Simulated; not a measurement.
# Spin-resolved density of states of GaFe₃

GaFe₃, cubic, space group Pm3̄m (No. 221), with a = 3.701 Å. Calculated with the r²SCAN functional (a plane-wave cutoff of 500 eV and 10 × 10 × 10 k-points); the density of states was taken on 14 × 14 × 14 k-points. Moments: Ga −0.2 μB and Fe 2.7 μB, where a minus sign marks those against the net moment. Other orders can lie lower.

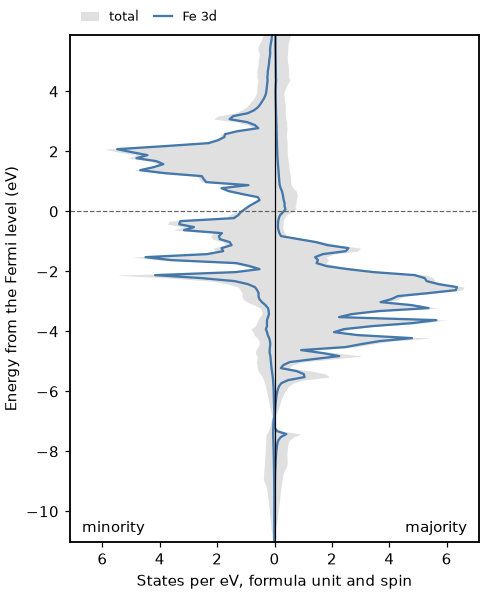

The net spin moment, the surplus of filled majority states, is 7.41 μB per formula unit. At the Fermi level the two spins have 0.63 (majority) and 1.3 (minority) states per eV and formula unit. Minority states prevail there. Averaged over filled and empty states, the Fe 3d states of the two spins are centred at −2.9 and 0.5 eV, an exchange splitting of 3.4 eV. r²SCAN tends to exaggerate moments in metals, and gives one to some in which none is measured.

Run time: 18 s on 4 threads of Intel Xeon Platinum 8488C (Sapphire Rapids), shared host (SCF, states at listed k-points, bands and DOS, r2SCAN, spin-polarised, GaFe3, 4 atoms, k-mesh 10×10×10, cutoff 500 eV, dense mesh 14×14×14).
